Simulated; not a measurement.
**One crystal, many levels of theory: HgS (Cinnabar)**

What gap does each level of theory give for HgS (Cinnabar), and in what time?

Calculated with an electronic-structure code; density functionals, hybrids and G0W0, plane waves, PAW.

### Step 1. Starting point

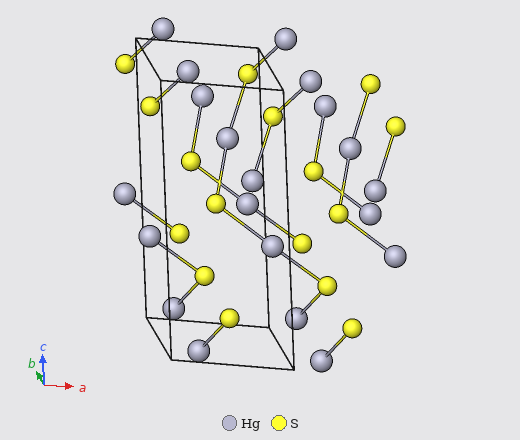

Start, viewed slightly off an axis; mercury light grey, sulfur yellow. 2×2×1 cells are drawn. Some periodic images of atoms are drawn too.

The cell and positions come from the Crystallography Open Database and are kept as given unless a step says otherwise. Spin-orbit coupling is left out unless a step names it. The default PAW set here is soft_2. Its files were made with PBE.

### Step 2. LDA on the 6×6×4 mesh

This step: DFT, LDA, plane waves, PAW.

File input.yaml:

```yaml
crystal:
  lattice:
    - [4.145, 0.0, 0.0]
    - [-2.0725, 3.5896752987, 0.0]
    - [0.0, 0.0, 9.496]
  atoms:
    - { symbol: Hg, position: [0.7198, 0.0, 0.6666666667] }
    - { symbol: Hg, position: [0.0, 0.7198, 0.3333333333] }
    - { symbol: Hg, position: [0.2802, 0.2802, 0.0] }
    - { symbol: S, position: [0.4889, 0.0, 0.1666666667] }
    - { symbol: S, position: [0.0, 0.4889, 0.8333333333] }
    - { symbol: S, position: [0.5111, 0.5111, 0.5] }
kpoints:
  mp_grid: { grid: [6, 6, 4] }
  band_path:
    path:
      - [0.0, 0.0, 0.0]
      - [0.5, 0.0, 0.0]
      - [0.33333333, 0.33333333, 0.0]
      - [0.0, 0.0, 0.5]
      - [0.5, 0.0, 0.5]
      - [0.33333333, 0.33333333, 0.5]
      - [0.0, 0.0, 0.3]
    npoints: 1
hamiltonian:
  xc: lda
scf:
  occupations: { method: fixed }
  n_extra_bands: 6
output:
  eigenvalues: true
```

Launch:

```sh
> dft run input.yaml --threads 3 --pin off --max-ram 92160MiB --backend cuda --events-out ev --progress --plain --runs-dir out --devices 1 --max-vram 13GiB  # rebuilt from the run's record
```

Numbers of over 12 decimals in the logs are rounded to 6 here.

What it wrote:

```text
scf.n_extra_bands = 6 over 39 filled bands (N_el = 78.0): the run solves 45 bands
GPUs: using 1 of 1 available (devices: 1).
Engine: dft, x86_64-unknown-linux-gnu
Pseudopotentials: kind: paw
Pseudopotential: Hg, paw, valence charge 20, recommended cutoff 420 eV (normal), Hg.paw
Pseudopotential: S, paw, valence charge 6, recommended cutoff 420 eV (normal), S.paw
Functional definition: SPW92
  exchange = slater_x
  correlation = pw_c
device memory: the entry about to start is reckoned to put 2.1 GiB on a device that reports 44.9 GiB free (of which the cap on the GPU budget leaves the run 13.0 GiB)
GPU FFT provider: cuFFT
GPU libraries: cuBLAS 13.8.2, cuFFT 12.4.0, cuSOLVER 12.3.4
Crystal: 6 atoms, lattice volume = 141.293 Å³
Basis set: ecut = 420 eV, 2683 PW (Γ)
Bands: 45, of which v1, the nominal top of the filled ones, is band 39 counted from 1 (38 counted from 0)
Symmetry: 6 space group operations
Space group: P3221 (ITA 154), of the structure as read, at distance tolerance 5.2e-5 Å
k-points: 24 of 144 (time reversal used)
Non-local potential: Hg, projectors of the file, l = 0: 3, l = 1: 2, l = 2: 2, l = 3: 1
Non-local potential: S, projectors of the file, l = 0: 2, l = 1: 2, l = 2: 2
PAW form: soft (Blöchl's): semilocal exchange-correlation on the pseudo side does not see the compensation charge
PAW frozen core: Hg, regenerated for the run's functional, and the local potential with it (the file was generated under x = pbe(κ = 0.804, μ = 0.219515), c = pbe(β = 0.066725))
PAW frozen core: S, regenerated for the run's functional, and the local potential with it (the file was generated under x = pbe(κ = 0.804, μ = 0.219515), c = pbe(β = 0.066725))
PAW one-centre angular grid: Hg, 590 points (default); XC on 64 Gauss nodes
PAW one-centre angular grid: S, 110 points (default); XC on 64 Gauss nodes
Initial density: superposition of atomic densities (neutral atoms: chi_scale 0, normalization atom), corrected by the library's trained network
Initial wavefunctions: pseudopotential atomic-orbital guess
GPU buffer pool allocated for 57600 grid points (all kernels)
GPU transforms: local potential and band sums: pruned to the plane-wave sphere, on 27×27×64
Functional: x = slater, c = lda
SCF iter   1: F=—  HF=-43176.828603 eV  |F-HF|=—  |Δ(HF+E_count)|=         —  Δρ=5.74e-3  dr2=4.65e-2  ethr=1.77e-3  ⟨swp⟩=5.2  Hψ=3687  notcnv=0  defer=88
preconditioner: auto → Resta (q_TF=auto, 2.471 Å⁻¹)  ε∞=6.8  [insulator: Δε(μ)=1.256 eV  Ē_g=9.518 eV  n_scr=36 (ndim 8)  ℏωp=23.0 eV  f_vac=0.026  ε∞_Penn≈6.8]
SCF iter   2: F=—  HF=-43176.818050 eV  |F-HF|=—  |Δ(HF+E_count)|=   1.06e-2  Δρ=3.05e-3  dr2=1.28e-2  ethr=5.96e-5  ⟨swp⟩=2.1  Hψ=1400  notcnv=0  defer=93
SCF iter   3: F=—  HF=-43176.814631 eV  |F-HF|=—  |Δ(HF+E_count)|=   3.42e-3  Δρ=4.49e-4  dr2=3.36e-4  ethr=1.64e-5  ⟨swp⟩=2.0  Hψ=1321  notcnv=0  defer=93
SCF iter   4: F=—  HF=-43176.815055 eV  |F-HF|=—  |Δ(HF+E_count)|=   4.23e-4  Δρ=1.53e-4  dr2=3.81e-5  ethr=4.31e-7  ⟨swp⟩=2.6  Hψ=1956  notcnv=0  defer=89
SCF iter   5: F=—  HF=-43176.815035 eV  |F-HF|=—  |Δ(HF+E_count)|=   1.92e-5  Δρ=4.55e-5  dr2=3.57e-6  ethr=4.89e-8  ⟨swp⟩=2.0  Hψ=1634  notcnv=0  defer=37
SCF iter   6: F=—  HF=-43176.815036 eV  |F-HF|=—  |Δ(HF+E_count)|=   8.47e-7  Δρ=1.00e-5  dr2=1.63e-7  ethr=4.58e-9  ⟨swp⟩=2.5  Hψ=1683  notcnv=0  defer=37
SCF iter   7: F=-43176.815036 eV  HF=-43176.815036 eV  |F-HF|=9.46e-10  |Δ(HF+E_count)|=   5.04e-8  Δρ=1.91e-6  dr2=5.76e-9  ethr=1.28e-10  ⟨swp⟩=8.4  Hψ=3416  notcnv=0
SCF 1 converged in 7 iterations: F = -43176.815036 eV  dr2 = 5.76e-9
[...]
device memory: the entry about to start is reckoned to put 2.0 GiB on a device that reports 43.5 GiB free (of which the cap on the GPU budget leaves the run 13.0 GiB)
NSCF: frozen V_eff on 7 k-points
SCF converged after 7 iterations
Free energy (F): -43176.815036 eV
Harris-Foulkes:  -43176.815036 eV  (|F-HF|=9.46e-10)
Internal energy: -43176.815036 eV  (E = F + TS)
E sigma→0 (E₀):  -43176.815036 eV
Fermi energy:    8.651005 eV
--- Per-component energies (eV) ---
  E_band       = -1449.990443
  E_kinetic    = 2129.999374
  E_local      = -9789.907082  (includes V_loc(G=0)·N_el)
  E_nonlocal   = 330.236629
  E_hartree    = 4141.713220
  E_xc         = -943.541792
  E_vxc        = -1046.488396  (∫ρ·V_xc dr)
  E_paw        = -30670.885859  (= ΣΔE_a)
  E_vpaw       = -1357.258803  (= ΣTr[D̂ρ^β])
  E_aug_tail   = 0.002536  (compensation charges beyond the density's cutoff)
  E_ewald      = -8376.619933
  E_core_change = 2.187871  (= ΣΔE_core)
  E_smearing   = -0.000000  (= −TS)
  E_closure    = -0.000000  (closes the sum)
  Σ components = -43176.815036   (vs F -43176.815036, Δ=0.00e0)
--- Band table (eV; the first three rows and the last of 24) ---
  k-point 0: bands = [... 35 lower, 7.1982, 8.3033, 8.6171, 8.6171, 9.9372, 11.8099, 11.8099, 13.3823, ... 2 higher]
  k-point 1: bands = [... 35 lower, 7.3315, 8.4482, 8.5681, 8.6510, 10.1897, 11.5270, 11.5783, 13.3023, ... 2 higher]
  k-point 2: bands = [... 35 lower, 7.3172, 8.5463, 8.6131, 8.6131, 10.8381, 10.8381, 11.4212, 13.3296, ... 2 higher]
  k-point 23: bands = [... 35 lower, 6.5730, 6.6291, 6.6291, 8.0115, 11.2546, 11.9135, 11.9135, 13.3850, ... 2 higher]
```

Elapsed: 4.2 s, on 1 × NVIDIA H100 80GB HBM3 (shared by 6 runs) with 3 threads of AMD EPYC 7R13 (Zen 3), shared host; peak memory 0.92 GiB.

The column dr2 measures how far the density is from self-consistency, as an energy; F and HF (Harris–Foulkes) agree once it is small.

This step gave:

| Property | Result |
| --- | --- |
| gap | 1.286 eV |
| valence top at | k = (0.000, 0.000, 0.300) |
| conduction bottom at | Γ |
| least direct gap | 1.320 eV |

Over mesh and listed points the gap is 1.286 eV, from k = (0.000, 0.000, 0.300) to k = Γ. The least direct gap found is 1.320 eV, at k = Γ.

### Step 3. PBEsol on the 6×6×4 mesh

This step: DFT, PBEsol, plane waves, PAW.

input.yaml: that of step 2 with these lines changed.

```diff
@@ -25,3 +25,3 @@
 hamiltonian:
-  xc: lda
+  xc: pbesol
 scf:
```

What it wrote:

```text
[...]
GPUs: using 1 of 1 available (devices: 1).
[...]
GPU FFT provider: cuFFT
GPU libraries: cuBLAS 13.8.2, cuFFT 12.4.0, cuSOLVER 12.3.4
Crystal: 6 atoms, lattice volume = 141.293 Å³
Basis set: ecut = 420 eV, 2683 PW (Γ)
Bands: 45, of which v1, the nominal top of the filled ones, is band 39 counted from 1 (38 counted from 0)
Symmetry: 6 space group operations
[...]
k-points: 24 of 144 (time reversal used)
[...]
GPU buffer pool allocated for 57600 grid points (all kernels)
[...]
SCF iter   1: F=—  HF=-43659.784505 eV  |F-HF|=—  |Δ(HF+E_count)|=         —  Δρ=3.83e-3  dr2=3.07e-2  ethr=1.77e-3  ⟨swp⟩=5.2  Hψ=3672  notcnv=0  defer=88
[...]
SCF iter   7: F=-43659.777551 eV  HF=-43659.777551 eV  |F-HF|=5.34e-9  |Δ(HF+E_count)|=   1.33e-7  Δρ=2.16e-6  dr2=6.71e-9  ethr=1.28e-10  ⟨swp⟩=8.5  Hψ=3415  notcnv=0
SCF 1 converged in 7 iterations: F = -43659.777551 eV  dr2 = 6.71e-9
[...]
NSCF: frozen V_eff on 7 k-points
SCF converged after 7 iterations
Free energy (F): -43659.777551 eV
[...]
Internal energy: -43659.777551 eV  (E = F + TS)
E sigma→0 (E₀):  -43659.777551 eV
Fermi energy:    8.819573 eV
[...]
--- Band table (eV; the first three rows and the last of 24) ---
  k-point 0: bands = [... 35 lower, 7.3714, 8.4664, 8.7853, 8.7853, 10.1672, 12.0533, 12.0533, 13.6358, ... 2 higher]
  k-point 1: bands = [... 35 lower, 7.5202, 8.6161, 8.7359, 8.8196, 10.4256, 11.7724, 11.8215, 13.5547, ... 2 higher]
  k-point 2: bands = [... 35 lower, 7.4916, 8.7139, 8.7820, 8.7820, 11.0811, 11.0811, 11.6648, 13.5808, ... 2 higher]
  k-point 23: bands = [... 35 lower, 6.7486, 6.8094, 6.8094, 8.2049, 11.4884, 12.1582, 12.1582, 13.6298, ... 2 higher]
```

Run time: 4.7 s. Hardware: 1 × NVIDIA H100 80GB HBM3 (shared by 6 runs) with 3 threads; peak memory 0.94 GiB.

This step gave:

* gap: 1.347 eV
* valence top at: k = (0.000, 0.000, 0.300)
* conduction bottom at: Γ
* least direct gap: 1.382 eV

Over mesh and listed points the gap is 1.347 eV, from k = (0.000, 0.000, 0.300) to k = Γ. The least direct gap found is 1.382 eV, at k = Γ. PBEsol against LDA: 1.347 − 1.286 = +0.061 eV, with the same mesh, files and cutoff, and both edges at the same k points.

### Step 4. PBE on the 6×6×4 mesh

Levels along a band path and on the mesh show where this functional puts the band edges.

This step: DFT, PBE, plane waves, PAW.

File input.yaml:

```yaml
crystal:
  lattice:
    - [4.145, 0.0, 0.0]
    - [-2.0725, 3.5896752987, 0.0]
    - [0.0, 0.0, 9.496]
  atoms:
    - { symbol: Hg, position: [0.7198, 0.0, 0.6666666667] }
    - { symbol: Hg, position: [0.0, 0.7198, 0.3333333333] }
    - { symbol: Hg, position: [0.2802, 0.2802, 0.0] }
    - { symbol: S, position: [0.4889, 0.0, 0.1666666667] }
    - { symbol: S, position: [0.0, 0.4889, 0.8333333333] }
    - { symbol: S, position: [0.5111, 0.5111, 0.5] }
kpoints:
  mp_grid: { grid: [6, 6, 4] }
  band_path:
    path:
      - [[0.0, 0.0, 0.0], [0.5, 0.0, 0.0], [0.33333333, 0.33333333, 0.0], [0.0, 0.0, 0.0], [0.0, 0.0, 0.5], [0.5, 0.0, 0.5], [0.33333333, 0.33333333, 0.5], [0.0, 0.0, 0.5]]
      - [[0.5, 0.0, 0.5], [0.5, 0.0, 0.0]]
      - [[0.33333333, 0.33333333, 0.5], [0.33333333, 0.33333333, 0.0]]
    npoints: 10
hamiltonian:
  xc: pbe
scf:
  occupations: { method: fermi_dirac, width: 0.02 }
  n_extra_bands: 6
output:
  eigenvalues: true
  write_density: true
  write_potential: true
  elf: true
  volumetric_format: npy
```

What it wrote:

```text
[...]
GPUs: using 1 of 1 available (devices: 1).
[...]
GPU FFT provider: cuFFT
GPU libraries: cuBLAS 13.8.2, cuFFT 12.4.0, cuSOLVER 12.3.4
Crystal: 6 atoms, lattice volume = 141.293 Å³
Basis set: ecut = 420 eV, 2683 PW (Γ)
Bands: 45, of which v1, the nominal top of the filled ones, is band 39 counted from 1 (38 counted from 0)
Symmetry: 6 space group operations
[...]
--- Band table (eV; the first three rows and the last of 24) ---
  k-point 0: bands = [... 35 lower, 7.5240, 8.5759, 8.8955, 8.8955, 10.3435, 12.2858, 12.2858, 13.8294, ... 2 higher]
  k-point 1: bands = [... 35 lower, 7.6520, 8.7262, 8.8456, 8.9295, 10.6051, 11.9650, 12.0886, 13.7231, ... 2 higher]
  k-point 2: bands = [... 35 lower, 7.6164, 8.8232, 8.8916, 8.8916, 11.2639, 11.2639, 11.9392, 13.7466, ... 2 higher]
  k-point 23: bands = [... 35 lower, 6.8919, 6.9634, 6.9634, 8.3438, 11.6695, 12.3242, 12.3242, 13.8637, ... 2 higher]
[key lines of the parts left out:]
SCF converged after 6 iterations
Free energy (F): -44147.272421 eV
Fermi energy:    9.648524 eV
```

Wall time 6.9 s (1 × NVIDIA H100 80GB HBM3 (shared by 6 runs) with 3 threads); peak memory 0.94 GiB; 5.9 s of CPU time.

This step gave:

```
gap                  : 1.414 eV
valence top at       : k = (0.000, 0.000, 0.300)
conduction bottom at : Γ
least direct gap     : 1.448 eV
```

Over mesh and path the gap is 1.414 eV, from k = (0.000, 0.000, 0.300) to k = Γ. The least direct gap found is 1.448 eV, at k = Γ. PBE against PBEsol: 1.414 − 1.347 = +0.067 eV, with the same mesh, files and cutoff, and both edges at the same k points.

### Step 5. PBE+SOC on the 6×6×4 mesh

This run has two-component orbitals with spin-orbit coupling.

This step: DFT, PBE with spin-orbit coupling, plane waves, PAW.

input.yaml, the sections that differ from step 4:

```yaml
kpoints:
  mp_grid: { grid: [6, 6, 4] }
  band_path:
    path:
      - [0.0, 0.0, 0.0]
      - [0.5, 0.0, 0.0]
      - [0.33333333, 0.33333333, 0.0]
      - [0.0, 0.0, 0.5]
      - [0.5, 0.0, 0.5]
      - [0.33333333, 0.33333333, 0.5]
      - [0.0, 0.0, 0.3]
    npoints: 1
scf:
  occupations: { method: fixed }
  n_extra_bands: 12
magnetization:
  noncollinear: true
  spin_orbit: true
output:
  eigenvalues: true
# crystal, hamiltonian: as in step 4
```

What it wrote:

```text
[...]
GPUs: using 1 of 1 available (devices: 1).
[...]
non-collinear run that drives no moment, with spin-orbit: no starting moment large enough to seed its density (crystal.atoms[].spin), no starting occupations that ask for one, no magnetisation constraint and no magnetic field, so the semilocal B_xc is pinned to zero
[...]
GPU FFT provider: cuFFT
[...]
k-point 0: bands = [... 74 lower, 8.9065, 8.9065, 8.9158, 8.9158, 10.3630, 10.3630, 12.2164, 12.2164, ... 8 higher]
  k-point 1: bands = [... 74 lower, 8.8501, 8.8652, 8.9454, 8.9583, 10.5950, 10.6438, 11.9253, 11.9294, ... 8 higher]
  k-point 2: bands = [... 74 lower, 8.9117, 8.9117, 8.9251, 8.9251, 11.2367, 11.2367, 11.2951, 11.2951, ... 8 higher]
  k-point 23: bands = [... 74 lower, 6.9949, 6.9949, 8.3530, 8.3530, 11.6559, 11.6559, 12.2842, 12.2916, ... 8 higher]
[key lines of the parts left out:]
SCF converged after 8 iterations
Magnetization: |M| = 0.0000 μB,  M = (+0.0000, +0.0000, +0.0000) μB
Free energy (F): -44269.200620 eV
Fermi energy:    8.958305 eV
```

The job ended after 11 s (1 × NVIDIA H100 80GB HBM3 (shared by 6 runs) with 3 threads; peak memory 0.98 GiB; 23 s of CPU time).

This step gave:

```yaml
gap: 1.404 eV
valence_top_at: k = (0.000, 0.000, 0.300)
conduction_bottom_at: Γ
least_direct_gap: 1.447 eV
```

Over mesh and listed points the gap is 1.404 eV, from k = (0.000, 0.000, 0.300) to k = Γ. The least direct gap found is 1.447 eV, at k = Γ. PBE+SOC against PBE: 1.404 − 1.414 = −0.010 eV, with the same mesh, set of files (read in its fully relativistic form for the spin-orbit run) and cutoff, and both edges at the same k points. The spin-orbit run sees mesh and listed points alone, so its gap is an upper bound: the coupling can move an edge off these points, the more so as this crystal has no centre of inversion, and the change over the zone, its sign included where it is small, is not known.

### Step 6. HSE06 on the 6×6×2 mesh

HSE06 mixes in a quarter of exact exchange at short range.

This step: DFT, HSE06, plane waves, PAW.

input.yaml: that of step 5 with these lines changed.

```diff
@@ -13,3 +13,3 @@
 kpoints:
-  mp_grid: { grid: [6, 6, 4] }
+  mp_grid: { grid: [6, 6, 2] }
   band_path:
@@ -25,9 +25,6 @@
 hamiltonian:
-  xc: pbe
+  xc: hse06
 scf:
   occupations: { method: fixed }
-  n_extra_bands: 12
-magnetization:
-  noncollinear: true
-  spin_orbit: true
+  n_extra_bands: 6
 output:
```

What it wrote:

```text
[...]
GPUs: using 1 of 1 available (devices: 1).
[...]
davidson cushion auto → on  (no smearing: the cushion is to keep the highest requested band from converging to the state above it; pin scf.eigensolver.cushion to override)
[...]
GPU FFT provider: cuFFT
GPU libraries: cuBLAS 13.8.2, cuFFT 12.4.0, cuSOLVER 12.3.4
Crystal: 6 atoms, lattice volume = 141.293 Å³
Basis set: ecut = 420 eV, 2683 PW (Γ)
[...]
Fermi energy:    8.254467 eV
[...]
--- Band table (eV; the first three rows and the last of 14) ---
  k-point 0: bands = [... 35 lower, 7.0770, 7.8744, 8.2545, 8.2545, 10.5599, 12.6222, 12.6222, 14.4373, ... 2 higher]
  k-point 1: bands = [... 35 lower, 6.9584, 8.1907, 8.2468, 8.2468, 11.6284, 11.6284, 12.1892, 14.4140, ... 2 higher]
  k-point 2: bands = [... 35 lower, 7.1725, 7.4406, 7.8550, 8.1506, 11.1828, 12.9636, 13.2084, 13.6444, ... 2 higher]
  k-point 13: bands = [... 35 lower, 6.1462, 6.1632, 6.1632, 7.7272, 12.0437, 12.8253, 12.8253, 14.2491, ... 2 higher]
[key lines of the parts left out:]
Free energy (F): -44158.940278 eV
```

The job ended after 33 s (1 × NVIDIA H100 80GB HBM3 (shared by 6 runs) with 3 threads; peak memory 1.5 GiB).

Numbers from this step:

```yaml
gap: 2.275 eV
valence_top_at: k = (0.000, 0.000, 0.300)
conduction_bottom_at: Γ
least_direct_gap: 2.305 eV
exact_exchange_fraction: 0.25
```

Over mesh and listed points the gap is 2.275 eV, from k = (0.000, 0.000, 0.300) to k = Γ. The least direct gap found is 2.305 eV, at k = Γ. On the 6×6×2 mesh alone the same run gives 2.305 eV, so that mesh misses an edge of HSE06: 2.305 − 2.275 = +0.030 eV. HSE06 against PBE: 2.275 − 1.414 = +0.861 eV. The runs also differ in mesh (6×6×4 and 6×6×2), so how much of this comes from the functional alone is not known.

### Step 7. PBE0 on the 6×6×2 mesh

PBE0 mixes in a quarter of exact exchange at all distances.

This step: DFT, PBE0, plane waves, PAW.

input.yaml: that of step 6 with these lines changed.

```diff
@@ -25,3 +25,3 @@
 hamiltonian:
-  xc: hse06
+  xc: pbe0
 scf:
```

What it wrote:

```text
[...]
GPUs: using 1 of 1 available (devices: 1).
[...]
GPU FFT provider: cuFFT
GPU libraries: cuBLAS 13.8.2, cuFFT 12.4.0, cuSOLVER 12.3.4
Crystal: 6 atoms, lattice volume = 141.293 Å³
Basis set: ecut = 420 eV, 2683 PW (Γ)
Bands: 45, of which v1, the nominal top of the filled ones, is band 39 counted from 1 (38 counted from 0)
Symmetry: 6 space group operations
[...]
k-points: 14 of 72 (time reversal used)
[...]
Fermi energy:    7.891521 eV
[...]
--- Band table (eV; the first three rows and the last of 14) ---
  k-point 0: bands = [... 35 lower, 6.7190, 7.5015, 7.8915, 7.8915, 10.8616, 12.9536, 12.9536, 14.8174, ... 2 higher]
  k-point 1: bands = [... 35 lower, 6.5908, 7.8242, 7.8883, 7.8883, 11.9629, 11.9629, 12.5021, 14.7993, ... 2 higher]
  k-point 2: bands = [... 35 lower, 6.8068, 7.0634, 7.4863, 7.7875, 11.5077, 13.3303, 13.5545, 14.0024, ... 2 higher]
  k-point 13: bands = [... 35 lower, 5.7655, 5.7678, 5.7678, 7.3619, 12.3911, 13.1960, 13.1960, 14.6025, ... 2 higher]
[key lines of the parts left out:]
Free energy (F): -44150.790226 eV
```

Wall time 25 s (1 × NVIDIA H100 80GB HBM3 (shared by 6 runs) with 3 threads); peak memory 1.5 GiB; 44 s of CPU time.

This step gave:

- gap: 2.938 eV
- valence top at: k = (0.000, 0.000, 0.300)
- conduction bottom at: Γ
- least direct gap: 2.970 eV
- exact-exchange fraction: 0.25

Over mesh and listed points the gap is 2.938 eV, from k = (0.000, 0.000, 0.300) to k = Γ. The least direct gap found is 2.970 eV, at k = Γ. On the 6×6×2 mesh alone the same run gives 2.970 eV, so that mesh misses an edge of PBE0: 2.970 − 2.938 = +0.032 eV. PBE0 against HSE06: 2.938 − 2.275 = +0.663 eV, with the same mesh, files and cutoff, and both edges at the same k points.

[end of part 1 of 2]

[Paths, hosts, dates, memory and timing lines, banners, echoed tables and standing remarks are left out of the program output.]

[Logs are printed without paths, hosts, clocks, repeated set-up lines and the standing remarks that a program may print on its own settings, such as how far it seeks lower states.]

[Runs of the session that timed out or met a known fault of the program may be left out.]

[Cells called generated may have been cut or substituted from an entry of the Crystallography Open Database or the Materials Project.]

[Hosts, paths, dates, database ids (printed as entryN), source tags and the programs' standing remarks are cut or masked in the printed files.]

[Where an RPA ε∞ is given, it is that of the G0W0 mesh and is not shown converged in it. Names of k-points follow the symmetry that the program found, which can be lower than the space group named. Band edges on a path are those of the sampled points; other points can move an edge, and change direct to indirect where valleys lie close.]

[Hybrid gaps are those of their k-mesh and are not shown converged in it.]
